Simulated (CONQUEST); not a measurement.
**Sr: single-point calculation at one volume of an equation of state**

Sr (Fm-3m, 2 atoms in the cell), computed with Kohn-Sham DFT of a periodic cell, PBEsol, PseudoDojo NC PBEsol, no spin polarisation (CONQUEST 1.3).

The structure derives from an entry of the Crystallography Open Database. It belongs to a series of runs on one base structure; here: volume scaled by 1.06.

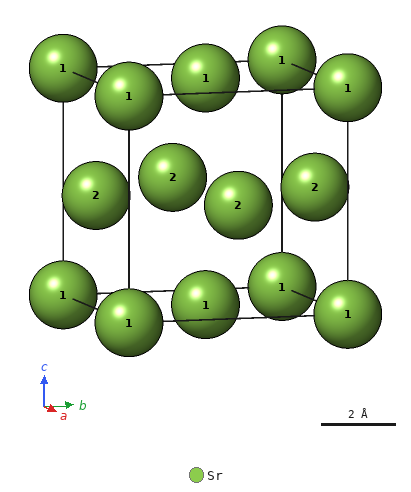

Figure 1. The structure (spheres-only view of the cell 2 times as large as that of the calculation, set on its symmetry axes, seen slightly off an axis; atoms are numbered from 1 in the order of the input). An atom can appear more than once, as a periodic image.

Input
```
IO.Title Sr
IO.Coordinates coords.dat
IO.FractionalAtomicCoords T
IO.Iprint 2
IO.Iprint_init 1
General.NumberOfSpecies 1
General.PseudopotentialType hamann
AtomMove.TypeOfRun static
AtomMove.FullStress T
Grid.PointsAlongX 48
Grid.PointsAlongY 48
Grid.PointsAlongZ 60
DM.SolutionMethod diagon
Diag.MPMesh T
Diag.GammaCentred T
Diag.MPMeshX 6
Diag.MPMeshY 6
Diag.MPMeshZ 5
Diag.kT 0.00183747
minE.SCTolerance 1e-6
SC.MaxIters 100
IO.AtomChargeOutput T
%block ChemicalSpeciesLabel
1 87.620 Sr
%endblock
```

Launched with:
```bash
OMP_NUM_THREADS=1 Conquest
```

The program's output
```
Simulation cell dimensions:     8.2901 a0 x     8.2901 a0 x    11.7239 a0

      Atomic coordinates (a0)
         Atom         X         Y         Z  Species
            1    0.0000    0.0000    0.0000        1
            2    4.1450    4.1450    5.8620        1

         Monkhorst-Pack mesh:   6 x   6 x   5 gamma-centred
        This calculation includes non-local pseudopotentials,
         with a maximum core radius of     10.09830799

    Job title: Sr
    Job to be run: static calculation

    Ground state search:
      Support functions represented with PAO basis
      1:1 PAO to SF mapping
      Non-spin-polarised electrons
      Solving for the K matrix using diagonalisation
      Using Fermi-Dirac smearing

    Integration grid size:     48 x   48 x   60

    Integration grid spacing:  0.173 a0 x 0.173 a0 x 0.195 a0

    Number of species:  1
    --------------------------------------------------------
    |   #  mass (au)  Charge (e)  SF Rad (a0)  NSF  Label  |
    --------------------------------------------------------
    |   1     87.620      10.000       10.356   14  Sr     |
    --------------------------------------------------------
          SCF tolerance:                 0.00000100
          SCF iterations:               100

    LibXC version:  6. 2. 2
    Using the GGA functional Perdew, Burke & Ernzerhof SOL
    Using the GGA functional Perdew, Burke & Ernzerhof SOL

           radial cut-off to be used is taken to be max PAO cut-off radius for this species:   10.098308

           greatest ang. mom. for making density from PAOs:  2
    Minimum blocs/proc is     2160. Maximum blocs/proc is     2160
    set_atom_dens: In set_atomic_density, electrons :      20.000000000000
 matrix_size & matrix_size_padH =           28          28

    Screened ion int: energy:     -47.385452436000 Ha

    new_SC_potl: Starting.  Tolerance:  0.10000E-05

    PulayMixSC: Starting Pulay mixing, A_up =  0.500 A_dn =  0.500
    PulayMixSC: Spin non-polarised calculation.
          Harris-Foulkes Energy            :       -68.387467246249827 Ha
          GroundState Energy (E-(1/2)TS)   :       -68.387968661312399 Ha
          Free Energy (E-TS)               :       -68.388470076374986 Ha
          DFT Total Energy                 :       -68.386887763435766 Ha
          Total number of electrons        :        20.000000000000359
    PulayMixSC: Pulay iteration     1 residual:              0.86953E-03
          Harris-Foulkes Energy            :       -68.387127479457334 Ha
          GroundState Energy (E-(1/2)TS)   :       -68.387625982800429 Ha
          Free Energy (E-TS)               :       -68.388124486143525 Ha
          DFT Total Energy                 :       -68.387096071564443 Ha
          Total number of electrons        :        20.000077544410850
    PulayMixSC: Pulay iteration     2 residual:              0.38016E-03
          Harris-Foulkes Energy            :       -68.387126493847646 Ha
          GroundState Energy (E-(1/2)TS)   :       -68.387623440963353 Ha
          Free Energy (E-TS)               :       -68.388120388079059 Ha
          DFT Total Energy                 :       -68.387126476418473 Ha
          Total number of electrons        :        20.000145422672443
    PulayMixSC: Pulay iteration     3 residual:              0.56377E-04
          Harris-Foulkes Energy            :       -68.387125424494656 Ha
          GroundState Energy (E-(1/2)TS)   :       -68.387623160472543 Ha
          Free Energy (E-TS)               :       -68.388120896450431 Ha
          DFT Total Energy                 :       -68.387125427818717 Ha
          Total number of electrons        :        20.000156494070431
    PulayMixSC: Pulay iteration     4 residual:              0.18211E-05
          Harris-Foulkes Energy            :       -68.387125273266079 Ha
          GroundState Energy (E-(1/2)TS)   :       -68.387623020890942 Ha
          Free Energy (E-TS)               :       -68.388120768515790 Ha
          DFT Total Energy                 :       -68.387125273246539 Ha
          Total number of electrons        :        20.000156987288612
    PulayMixSC: Pulay iteration     5 residual:              0.58726E-06
    PulayMixSC: Reached SCF tolerance of  0.58726E-06 after      5 iterations
      | Number of electrons      =        20.000157
      |* band energy as 2Tr[K.H] =       -16.820360300204726 Ha
      |  screened ion-ion energy =       -47.385452435999838 Ha
      |  Ha correction           =         0.174790517722764 Ha
      |  XC correction           =        -4.356101974736217 Ha
      | GS Energy as E-(1/2)TS   =       -68.387623020890942 Ha
      | Free Energy as E-TS      =       -68.388120768515790 Ha
      |* Harris-Foulkes energy   =       -68.387125273266079 Ha
      |* DFT total energy        =       -68.387125273246539 Ha
      |  estimated accuracy      =        -0.000000000019540 Ha

    force: Forces on atoms (Ha/a0)
    force:  Atom   X              Y              Z
    force:     1   0.0000000000   0.0000000000   0.0000000000
    force:     2  -0.0000000000   0.0000000000  -0.0000000000

    force: Maximum force :        0.00000000(Ha/a0) on atom         1 in z direction
    force: Force Residual:        0.00000000 Ha/a0
    force: Total stress:          1.39038393    -0.00000000     0.00000000 GPa
                            -0.00000000     1.39038393    -0.00000000
                             0.00000000    -0.00000000     1.26604954
    force: Average pressure:     -1.34893913 GPa

    force: Finished force
    get_E_and_F: Change in energy during last step of electronic optimisation:  0.15123E-06

    BIBLIOGRAPHY: Please consider citing the following references in the conquest.bib file

    CONQUEST:         Bowler2002pt, Miyazaki2004, Nakata2020
    Basis:            Bowler2019
    DM:               Bowler:2006xr
    Pseudopotentials: Hamann2013, Bowler2019
    XC references from LibXC:
```

File coords.dat
```
    8.2900724920     0.0000000000     0.0000000000
    0.0000000000     8.2900724920     0.0000000000
    0.0000000000     0.0000000000    11.7239329525
2
  0.0000000000   0.0000000000   0.0000000000 1 T T T
  0.5000000000   0.5000000000   0.5000000000 1 T T T
```

Results in brief

| quantity | value |
| --- | --- |
| outcome | converged |
| space group (tolerance 0.01 Å) | Fm-3m (225) |
| electrons treated | 20 |
| free energy | −1860.9356 eV |
| gap on the k-point mesh | none (metallic) |
| pressure | −1.35 GPa |
| largest force (length of the vector) | under 0.001 eV/Å |
| hardware | 1 thread of Intel Xeon (Granite Rapids), 32 GiB of memory available, shared host |
| wall time | 23 s |
| peak memory | 0.82 GiB |
